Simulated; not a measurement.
# SnO2: band edges, effective masses and transport

Wanted: the gap, valleys, effective masses and constant-relaxation-time transport of SnO2.

Program: an electronic-structure code. Level of theory: DFT PBEsol, scalar-relativistic, plane waves, PAW; PAW set soft_1. Results are calculated unless marked as measured.

### Step 1. Set-up

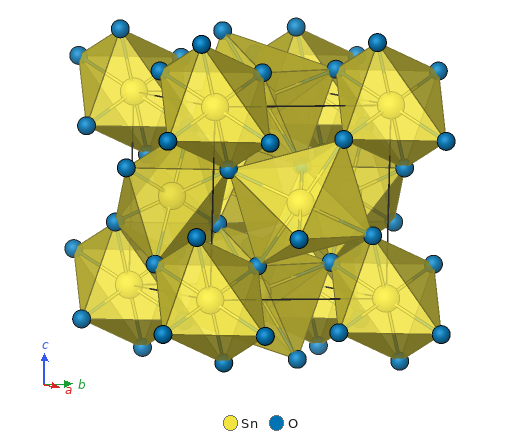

Start, viewed slightly off an axis; tin yellow, oxygen blue. Some periodic images of atoms are drawn too.

### Step 2. A first look on a coarse mesh

A coarse mesh with broad smearing shows cheaply whether there is a gap and how far the cell is from rest. The later settings follow from it.

Contents of input.yaml:

```yaml
crystal:
  lattice:
    - [5.175256, 0.0, 0.0]
    - [0.0, 5.175256, 0.0]
    - [0.0, 0.0, 5.175256]
  atoms:
    - { symbol: Sn, position: [0.0, 0.5, 0.5] }
    - { symbol: Sn, position: [0.5, 0.5, 0.0] }
    - { symbol: Sn, position: [0.5, 0.0, 0.5] }
    - { symbol: Sn, position: [0.0, 0.0, 0.0] }
    - { symbol: O, position: [0.338902, 0.161098, 0.838902] }
    - { symbol: O, position: [0.161098, 0.838902, 0.338902] }
    - { symbol: O, position: [0.838902, 0.338902, 0.161098] }
    - { symbol: O, position: [0.661098, 0.661098, 0.661098] }
    - { symbol: O, position: [0.338902, 0.338902, 0.338902] }
    - { symbol: O, position: [0.161098, 0.661098, 0.838902] }
    - { symbol: O, position: [0.838902, 0.161098, 0.661098] }
    - { symbol: O, position: [0.661098, 0.838902, 0.161098] }
kpoints:
  mp_grid: { grid: [4, 4, 4] }
hamiltonian:
  xc: pbesol
  pseudopotentials: { kind: paw, paw: { folder: soft_1 }, xc_functional: pbe }
scf:
  occupations: { method: gaussian, width: 0.1 }
output:
  forces: true
  stress: true
  eigenvalues: true
basis:
  ecutwfc: 600.0
```

Started as:

```sh
dft run input.yaml --threads 8 --pin off --max-ram 16384MiB --backend cpu --events-out ev --progress --plain --runs-dir out
```

Numbers of over 12 decimals in the logs are rounded to 6 here.

Output:

```text
Engine: dft, aarch64-unknown-linux-gnu
Pseudopotentials: kind: paw
Pseudopotential: Sn, paw, valence charge 14, recommended cutoff 420 eV (normal), soft_1/Sn.paw
Pseudopotential: O, paw, valence charge 6, recommended cutoff 420 eV (normal), soft_1/O.paw
Functional definition: PBEsol
  exchange = pbesol_x
  correlation = pbesol_c
Crystal: 12 atoms, lattice volume = 138.610 Å³
Basis set: ecut = 600 eV, 4625 PW (Γ), exchange–correlation on 90×90×90 points (8 copies of the dense FFT grid, shifted against one another)
Bands: 64, of which v1, the nominal top of the filled ones, is band 52 counted from 1 (51 counted from 0)
Symmetry: 24 space group operations
Space group: Pa-3 (ITA 205), of the structure as read, at distance tolerance 5.2e-5 Å
k-points: 11 of 64
Non-local potential: Sn, projectors of the file, l = 0: 2, l = 1: 2, l = 2: 2, l = 3: 1
Non-local potential: O, projectors of the file, l = 0: 2, l = 1: 2, l = 2: 1
PAW form: soft (Blöchl's): semilocal exchange-correlation on the pseudo side does not see the compensation charge
PAW frozen core: Sn, regenerated for the run's functional, and the local potential with it (the file was generated under x = pbe(κ = 0.804, μ = 0.219515), c = pbe(β = 0.066725))
PAW frozen core: O, regenerated for the run's functional, and the local potential with it (the file was generated under x = pbe(κ = 0.804, μ = 0.219515), c = pbe(β = 0.066725))
PAW one-centre angular grid: Sn, 590 points (default); XC on 64 Gauss nodes
PAW one-centre angular grid: O, 110 points (default); XC on 64 Gauss nodes
Initial density: superposition of atomic densities (chi_scale 0.1, normalization cell, long waves kept (reshape's long-wave potential 0.00 eV rms))
Initial wavefunctions: pseudopotential atomic-orbital guess
Functional: x = pbesol(κ = 0.804, μ = 0.123457), c = pbesol(β = 0.046)
SCF iter   1: F=—  HF=-28286.303081 eV  |F-HF|=—  |Δ(HF+E_count)|=         —  Δρ=6.72e-2  dr2=4.21e0  ethr=3.10e-3  ⟨swp⟩=5.7  Hψ=2946  notcnv=0  defer=13
preconditioner: auto → Resta (q_TF=auto, 2.601 Å⁻¹)  ε∞=3.8  [insulator: Δε(μ)=0.793 eV  Ē_g=19.236 eV  σ=0.100 eV  W_gap=1.00  n_scr=32 (ndim 8)  ℏωp=32.2 eV  f_vac=0.000  D(μ)=0.00/eV (n_scr^D=0)  ε∞_Penn≈3.8]
SCF iter   2: F=—  HF=-28285.614387 eV  |F-HF|=—  |Δ(HF+E_count)|=   6.89e-1  Δρ=3.57e-2  dr2=1.22e0  ethr=3.10e-3  ⟨swp⟩=2.4  Hψ=1041  notcnv=0  defer=77
SCF iter   3: F=—  HF=-28285.395787 eV  |F-HF|=—  |Δ(HF+E_count)|=   2.19e-1  Δρ=4.60e-3  dr2=1.82e-2  ethr=1.17e-3  ⟨swp⟩=2.9  Hψ=1218  notcnv=0  defer=77
SCF iter   4: F=—  HF=-28285.399508 eV  |F-HF|=—  |Δ(HF+E_count)|=   3.72e-3  Δρ=8.87e-4  dr2=6.89e-4  ethr=1.75e-5  ⟨swp⟩=2.0  Hψ=1232  notcnv=0  defer=33
automatic band count: iteration 4 solves 60 bands in place of 64: the levels show a gap, and the empty bands left out lie too high to hold charge; the band table lists the bands solved (type scf.n_extra_bands for more)
SCF iter   5: F=—  HF=-28285.400109 eV  |F-HF|=—  |Δ(HF+E_count)|=   6.01e-4  Δρ=2.33e-4  dr2=4.84e-5  ethr=6.63e-7  ⟨swp⟩=2.1  Hψ=911  notcnv=0  defer=33
SCF iter   6: F=—  HF=-28285.400100 eV  |F-HF|=—  |Δ(HF+E_count)|=   8.68e-6  Δρ=4.06e-5  dr2=2.22e-6  ethr=4.65e-8  ⟨swp⟩=2.0  Hψ=902  notcnv=0  defer=33
SCF iter   7: F=-28285.400100 eV  HF=-28285.400100 eV  |F-HF|=1.19e-8  |Δ(HF+E_count)|=   4.85e-7  Δρ=6.03e-6  dr2=6.05e-8  ethr=9.62e-11  ⟨swp⟩=9.5  Hψ=3412  notcnv=0
SCF 1 converged in 7 iterations: F = -28285.400100 eV  dr2 = 6.05e-8
  greatest PAW one-centre occupation: 0.996 electrons in one spin orbital (limit 2), on the Sn atom at site 0 (counted from 0), in its partial waves of l = 2
SCF converged after 7 iterations
Free energy (F): -28285.400100 eV
Harris-Foulkes:  -28285.400100 eV  (|F-HF|=1.19e-8)
Internal energy: -28285.400092 eV  (E = F + TS)
E sigma→0 (E₀):  -28285.400096 eV
Entropy (-TS):   -0.000009 eV (-0.001 meV/atom)
Fermi energy:    10.217959 eV
--- Per-component energies (eV) ---
  E_band       = -165.191432
  E_kinetic    = 2020.475863
  E_local      = -5597.829728  (includes V_loc(G=0)·N_el)
  E_nonlocal   = 1009.890521
  E_hartree    = 2552.942905
  E_xc         = -1058.714581
  E_vxc        = -1041.753776  (∫ρ·V_xc dr)
  E_paw        = -18455.165977  (= ΣΔE_a)
  E_vpaw       = -1661.851213  (= ΣTr[D̂ρ^β])
  E_aug_tail   = 0.001643  (compensation charges beyond the density's cutoff)
  E_ewald      = -8758.422399
  E_core_change = 1.421661  (= ΣΔE_core)
  E_smearing   = -0.000009  (= −TS)
  E_closure    = 0.000000  (closes the sum)
  Σ components = -28285.400100   (vs F -28285.400100, Δ=0.00e0)
--- Forces (eV/Å), atoms counted from 1 ---
  atom   1  Sn     0.00000000     0.00000000    -0.00000000
  atom   2  Sn     0.00000000    -0.00000000    -0.00000000
  atom   3  Sn     0.00000000    -0.00000000     0.00000000
  atom   4  Sn     0.00000000    -0.00000000    -0.00000000
  atom   5  O     -0.01354293     0.01354293    -0.01354293
  atom   6  O      0.01354293    -0.01354293    -0.01354293
  atom   7  O     -0.01354293    -0.01354293     0.01354293
  atom   8  O      0.01354293     0.01354293     0.01354293
  atom   9  O     -0.01354293    -0.01354293    -0.01354293
  atom  10  O      0.01354293     0.01354293    -0.01354293
  atom  11  O     -0.01354293     0.01354293     0.01354293
  atom  12  O      0.01354293    -0.01354293     0.01354293
  max |Σ_I F_I| component: 1.56e-17 eV/Å
--- Stress (GPa, compression-positive) ---
       -7.287073      -0.000000       0.000000
       -0.000000      -7.287073       0.000000
        0.000000       0.000000      -7.287073
  P = ⅓ Tr σ = -7.2871 GPa (-72.871 kbar)
--- Band table (eV; the first three rows and the last of 11) ---
  k-point 0: bands = [... 48 lower, 9.6452, 9.8873, 9.8873, 9.8873, 10.4500, 15.6156, 15.6156, 15.6156, ... 4 higher]
  k-point 1: bands = [... 48 lower, 9.4015, 9.7915, 9.8320, 9.9227, 11.8205, 14.9044, 14.9213, 15.3022, ... 4 higher]
  k-point 2: bands = [... 48 lower, 9.4995, 9.4995, 9.9456, 9.9456, 13.5182, 13.5182, 14.7178, 14.7178, ... 4 higher]
  k-point 10: bands = [... 48 lower, 9.3256, 9.3256, 9.3256, 9.3256, 14.8748, 14.8748, 14.8748, 14.8748, ... 4 higher]
```

Elapsed: 2.6 s, on 8 threads of Arm Neoverse V1, shared host; peak memory 0.93 GiB; 16 s of CPU time.

The column dr2 measures how far the density is from self-consistency, as an energy; F and HF (Harris–Foulkes) agree once it is small.

A gap read on the k-mesh alone can miss the band edges.

Numbers from this step:

```
free energy                         : -28285.4001 eV
pressure                            : -7.287 GPa
energy per atom                     : -2357.1167 eV
volume per atom                     : 11.55 Å³/atom
VBM k                               : 0, 0, -0.5
CBM k                               : 0, 0, 0
gap on the ground-state mesh        : 0.5044 eV
direct gap on the ground-state mesh : 0.5628 eV
```

The cell starts stretched (-7.3 GPa), and the mesh shows a gap of 0.50 eV.

### Step 3. Relaxing the structure

Band edges move by tens of meV for each per cent of volume, so cell and ions are relaxed before anything is read from the bands.

input.yaml: that of step 2 with these lines changed.

```diff
@@ -19,3 +19,3 @@
 kpoints:
-  mp_grid: { grid: [4, 4, 4] }
+  mp_grid: { grid: [6, 6, 6] }
 hamiltonian:
@@ -24,3 +24,3 @@
 scf:
-  occupations: { method: gaussian, width: 0.1 }
+  occupations: { method: gaussian, width: 0.02 }
 output:
@@ -31 +31,6 @@
   ecutwfc: 600.0
+relax:
+  adjacent_minimum: "off"
+  f_tol: 0.005
+  max_steps: 80
+  cell: { stress_tol: 0.05 }
```

Output:

```text
[...]
Crystal: 12 atoms, lattice volume = 138.610 Å³
Basis set: ecut = 600 eV, 4625 PW (Γ), exchange–correlation on 90×90×90 points (8 copies of the dense FFT grid, shifted against one another)
Bands: 64, of which v1, the nominal top of the filled ones, is band 52 counted from 1 (51 counted from 0)
Symmetry: 24 space group operations
[...]
k-points: 24 of 216
[...]
SCF iter   1: F=—  HF=-28286.305221 eV  |F-HF|=—  |Δ(HF+E_count)|=         —  Δρ=6.72e-2  dr2=4.22e0  ethr=3.10e-3  ⟨swp⟩=6.1  Hψ=6221  notcnv=0  defer=6
[...]
SCF iter   7: F=-28285.404755 eV  HF=-28285.404755 eV  |F-HF|=2.32e-8  |Δ(HF+E_count)|=   2.15e-7  Δρ=6.11e-6  dr2=6.22e-8  ethr=9.62e-11  ⟨swp⟩=12.5  Hψ=8169  notcnv=0
SCF 1 converged in 7 iterations: F = -28285.404755 eV  dr2 = 6.22e-8
[...]
relax step   1: F+E_penalty+E_count = -28285.40475521 eV  Δ(F+E_penalty+E_count) = +0.000e0 eV  max|allowed force component| = 1.402e-2 eV/Å  Δτ_max = 0.0000 Å  P = -7.263 GPa  Ω = 138.610 Å³  (7 SCF iters, dr2 threshold 1.00e-7 eV, accepted)
Crystal: 12 atoms, lattice volume = 133.446 Å³
Basis set: ecut = 600 eV, 4457 PW (Γ), exchange–correlation on 90×90×90 points (8 copies of the dense FFT grid, shifted against one another)
[...]
iter 1 solved again at ethr=5.23e-5 eV; its pass at ethr=3.10e-3 eV (dr2=5.44e-2 eV) is discarded
[...]
SCF iter   6: F=-28285.524136 eV  HF=-28285.524136 eV  |F-HF|=9.02e-9  |Δ(HF+E_count)|=   2.47e-8  Δρ=2.71e-6  dr2=1.18e-8  ethr=3.57e-10  ⟨swp⟩=4.7  Hψ=6206  notcnv=0
SCF 2 converged in 6 iterations: F = -28285.524136 eV  dr2 = 1.18e-8
[...]
relax step   2: F+E_penalty+E_count = -28285.52413593 eV  Δ(F+E_penalty+E_count) = -1.194e-1 eV  max|allowed force component| = 2.005e-3 eV/Å  Δτ_max = 0.0026 Å  P = +0.162 GPa  Ω = 133.446 Å³  energy of the carried Pulay correction = +5.718e-4 eV  (6 SCF iters, dr2 threshold 1.20e-6 eV, accepted)
Crystal: 12 atoms, lattice volume = 133.550 Å³
[...]
SCF iter   6: F=-28285.524184 eV  HF=-28285.524184 eV  |F-HF|=2.18e-11  |Δ(HF+E_count)|=  2.91e-11  Δρ=1.23e-7  dr2=1.29e-11  ethr=1.00e-12  ⟨swp⟩=1.8  Hψ=4652  notcnv=0
SCF 3 converged in 6 iterations: F = -28285.524184 eV  dr2 = 1.29e-11
relax step   3: F+E_penalty+E_count = -28285.52418388 eV  Δ(F+E_penalty+E_count) = -4.795e-5 eV  max|allowed force component| = 2.689e-4 eV/Å  Δτ_max = 0.0007 Å  P = -0.012 GPa  Ω = 133.550 Å³  energy of the carried Pulay correction = +5.601e-4 eV  (6 SCF iters, dr2 threshold 6.55e-8 eV, accepted)
[...]
SCF iter   8: F=-28285.523633 eV  HF=-28285.523633 eV  |F-HF|=1.82e-11  |Δ(HF+E_count)|=  1.46e-11  Δρ=1.31e-9  dr2=1.52e-15  ethr=1.00e-12  ⟨swp⟩=1.8  Hψ=3373  notcnv=0
SCF 4 converged in 8 iterations: F = -28285.523633 eV  dr2 = 1.52e-15
[...]
relax step   4: F+E_penalty+E_count = -28285.52363314 eV  Δ(F+E_penalty+E_count) = +5.507e-4 eV  max|allowed force component| = 2.728e-4 eV/Å  Δτ_max = 0.0000 Å  P = -0.013 GPa  Ω = 133.550 Å³  stress off target by 1.30e-2 GPa  SCF on the basis re-selected at this cell (its energy is not comparable with the rows above)  (8 SCF iters)
basis re-selected at this cell: Δ(F+E_penalty+E_count) = +5.507e-4 eV, ΔP = -0.001 GPa vs the last step (what re-selecting the basis moved, of the pressure what is left beyond the Pulay correction that the steps carried, after the strain that the cell walked since its last selection, with what the two solves' SCF thresholds leave and, on support functions, any second-order correction that the steps lacked; it is no m [...]
SCF converged after 8 iterations
Free energy (F): -28285.523633 eV
[...]
Internal energy: -28285.523633 eV  (E = F + TS)
E sigma→0 (E₀):  -28285.523633 eV
Fermi energy:    10.981158 eV
[...]
--- Forces (eV/Å), atoms counted from 1 ---
  atom   1  Sn     0.00000000    -0.00000000    -0.00000000
  atom   2  Sn     0.00000000    -0.00000000     0.00000000
  atom   3  Sn     0.00000000    -0.00000000     0.00000000
  atom   4  Sn    -0.00000000    -0.00000000     0.00000000
  atom   5  O      0.00027284    -0.00027284     0.00027284
  atom   6  O     -0.00027284     0.00027284     0.00027284
  atom   7  O      0.00027284     0.00027284    -0.00027284
  atom   8  O     -0.00027284    -0.00027284    -0.00027284
  atom   9  O      0.00027284     0.00027284     0.00027284
  atom  10  O     -0.00027284    -0.00027284     0.00027284
  atom  11  O      0.00027284    -0.00027284    -0.00027284
  atom  12  O     -0.00027284     0.00027284    -0.00027284
  max |Σ_I F_I| component: 4.61e-18 eV/Å
--- Stress (GPa, compression-positive) ---
       -0.013000       0.000000       0.000000
        0.000000      -0.013000       0.000000
        0.000000       0.000000      -0.013000
  P = ⅓ Tr σ = -0.0130 GPa (-0.130 kbar)
--- Band table (eV; the first three rows and the last of 24) ---
  k-point 0: bands = [... 48 lower, 10.2657, 10.4762, 10.4762, 10.4762, 11.4042, 16.6151, 16.6151, 16.6151, ... 8 higher]
  k-point 1: bands = [... 48 lower, 10.1450, 10.3554, 10.4389, 10.4963, 12.1726, 16.1677, 16.2484, 16.4631, ... 8 higher]
  k-point 2: bands = [... 48 lower, 9.9310, 10.2839, 10.4826, 10.5339, 13.3542, 15.4700, 15.6623, 16.0563, ... 8 higher]
  k-point 23: bands = [... 48 lower, 9.9015, 9.9015, 9.9015, 9.9015, 15.8649, 15.8649, 15.8649, 15.8649, ... 8 higher]
--- Relaxed structure (3 steps of the walk, 3 accepted, 1 SCFs on fresh bases) ---
  F+E_penalty+E_count = -28285.52363314 eV   max|allowed force component| = 2.728e-4 eV/Å   (the final SCF, on the basis selected at the relaxed cell)
  cell:  # Å, volume = 133.5500 Å³
    - [5.111496, 0, 0]
    - [0, 5.111496, 0.0]
    - [0, 0.0, 5.111496]
  atoms:
    - { symbol: Sn, position: [0, 0.5, 0.5] }
    - { symbol: Sn, position: [0.5, 0.5, 0] }
    - { symbol: Sn, position: [0.5, 0, 0.5] }
    - { symbol: Sn, position: [0, 0, 0] }
    - { symbol: O, position: [0.339268, 0.160732, 0.839268] }
    - { symbol: O, position: [0.160732, 0.839268, 0.339268] }
    - { symbol: O, position: [0.839268, 0.339268, 0.160732] }
    - { symbol: O, position: [0.660732, 0.660732, 0.660732] }
    - { symbol: O, position: [0.339268, 0.339268, 0.339268] }
    - { symbol: O, position: [0.160732, 0.660732, 0.839268] }
    - { symbol: O, position: [0.839268, 0.160732, 0.660732] }
    - { symbol: O, position: [0.660732, 0.839268, 0.160732] }
```

It took 17 s on 8 threads; peak memory 1.1 GiB.

The steps of the relaxation:

```csv
step,energy less that of the first step (eV),largest force component (eV/Å),pressure (GPa),volume (Å³)
1,0.0000,0.0140,-7.26,138.61
2,-0.1194,0.0020,0.16,133.45
3,-0.1194,0.0003,-0.01,133.55
4*,-0.1189,0.0003,-0.01,133.55
```

Relaxation steps marked * repeat the geometry before them on a plane-wave basis chosen anew for their cell, so energy and pressure can jump there.

The run keeps the 24 symmetry operations that it works with, so distortions that break them were not tested.

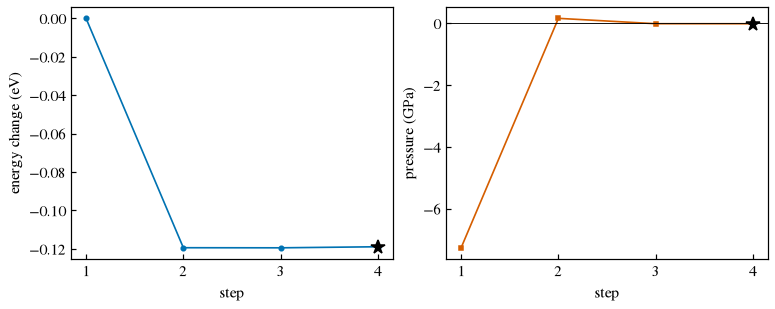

Energy and pressure along the relaxation. Stars mark steps on a basis chosen anew.

```csv
"conventional cell, symmetrised",before,after,change
a (Å),5.175,5.111,-1.2 %
b (Å),5.175,5.111,-1.2 %
c (Å),5.175,5.111,-1.2 %
volume (Å³/atom),11.55,11.13,-3.7 %
```

The relaxed structure:

```cif
data_structure
_symmetry_space_group_name_H-M 'P 1'
_symmetry_Int_Tables_number 1
_cell_length_a 5.1115
_cell_length_b 5.1115
_cell_length_c 5.1115
_cell_angle_alpha 90.000
_cell_angle_beta 90.000
_cell_angle_gamma 90.000
_cell_volume 133.55
loop_
_atom_site_label
_atom_site_type_symbol
_atom_site_fract_x
_atom_site_fract_y
_atom_site_fract_z
_atom_site_occupancy
Sn1 Sn 0.00000 0.50000 0.50000 1
Sn2 Sn 0.50000 0.50000 0.00000 1
Sn3 Sn 0.50000 0.00000 0.50000 1
Sn4 Sn 0.00000 0.00000 0.00000 1
O5 O 0.33927 0.16073 0.83927 1
O6 O 0.16073 0.83927 0.33927 1
O7 O 0.83927 0.33927 0.16073 1
O8 O 0.66073 0.66073 0.66073 1
O9 O 0.33927 0.33927 0.33927 1
O10 O 0.16073 0.66073 0.83927 1
O11 O 0.83927 0.16073 0.66073 1
O12 O 0.66073 0.83927 0.16073 1
```

Numbers from this step:

- free energy: -28285.5236 eV
- pressure: -0.01300 GPa
- energy per atom: -2357.1270 eV
- volume per atom: 11.13 Å³/atom
- VBM k: 0, 0.1667, 0.3333
- gap on the ground-state mesh: 0.8472 eV
- direct gap on the ground-state mesh: 0.9280 eV

The relaxation ends with a largest force component of 2.7e-4 eV/Å and a pressure of -0.01 GPa.

### Step 4. Tighter thresholds

The runs that follow take small differences, which need a base closer to rest than an ordinary relaxation gives.

Contents of input.yaml:

```yaml
crystal:
  lattice:
    - [5.1114958006, 0.0, 0.0]
    - [0.0, 5.1114958006, 0.0]
    - [0.0, 0.0, 5.1114958006]
  atoms:
    - { symbol: Sn, position: [0.0, 0.5, 0.5] }
    - { symbol: Sn, position: [0.5, 0.5, 0.0] }
    - { symbol: Sn, position: [0.5, 0.0, 0.5] }
    - { symbol: Sn, position: [0.0, 0.0, 0.0] }
    - { symbol: O, position: [0.3392684717, 0.1607315283, 0.8392684717] }
    - { symbol: O, position: [0.1607315283, 0.8392684717, 0.3392684717] }
    - { symbol: O, position: [0.8392684717, 0.3392684717, 0.1607315283] }
    - { symbol: O, position: [0.6607315283, 0.6607315283, 0.6607315283] }
    - { symbol: O, position: [0.3392684717, 0.3392684717, 0.3392684717] }
    - { symbol: O, position: [0.1607315283, 0.6607315283, 0.8392684717] }
    - { symbol: O, position: [0.8392684717, 0.1607315283, 0.6607315283] }
    - { symbol: O, position: [0.6607315283, 0.8392684717, 0.1607315283] }
kpoints:
  mp_grid: { grid: [6, 6, 6] }
hamiltonian:
  xc: pbesol
  pseudopotentials: { kind: paw, paw: { folder: soft_1 }, xc_functional: pbe }
scf:
  occupations: { method: fixed }
output:
  forces: true
  stress: true
  eigenvalues: true
basis:
  ecutwfc: 600.0
relax:
  adjacent_minimum: "off"
  f_tol: 0.001
  max_steps: 60
  cell: { stress_tol: 0.01 }
```

Output:

```text
[...]
Crystal: 12 atoms, lattice volume = 133.550 Å³
Basis set: ecut = 600 eV, 4457 PW (Γ), exchange–correlation on 90×90×90 points (8 copies of the dense FFT grid, shifted against one another)
Bands: 64, of which v1, the nominal top of the filled ones, is band 52 counted from 1 (51 counted from 0)
Symmetry: 24 space group operations
[...]
k-points: 24 of 216
[...]
- { symbol: O, position: [0.339284, 0.160716, 0.839284] }
    - { symbol: O, position: [0.160716, 0.839284, 0.339284] }
    - { symbol: O, position: [0.839284, 0.339284, 0.160716] }
    - { symbol: O, position: [0.660716, 0.660716, 0.660716] }
    - { symbol: O, position: [0.339284, 0.339284, 0.339284] }
    - { symbol: O, position: [0.160716, 0.660716, 0.839284] }
    - { symbol: O, position: [0.839284, 0.160716, 0.660716] }
    - { symbol: O, position: [0.660716, 0.839284, 0.160716] }
[key lines of the parts left out:]
SCF converged after 7 iterations
Free energy (F): -28285.523631 eV
Fermi energy:    10.558150 eV
P = ⅓ Tr σ = -0.0002 GPa (-0.002 kbar)
```

It took 13 s on 8 threads; peak memory 1 GiB; 91 s of CPU time.

Little changed from the start: no atom moved by 0.005 Å and no cell edge by 0.1 %.

Numbers from this step:

* pressure: -2.32e-4 GPa
* gap on the ground-state mesh: 0.8478 eV
* direct gap on the ground-state mesh: 0.9286 eV

(Part 1 of 3 ends here.)

[Launcher and loader lines and one remark on files are left out of these logs.]

[Logs are printed without paths, hosts, clocks, repeated set-up lines and the standing remarks that a program may print on its own settings, such as how far it seeks lower states.]

[Hosts, paths, dates, database ids (printed as entryN), source tags and the programs' standing remarks are cut or masked in the printed files.]
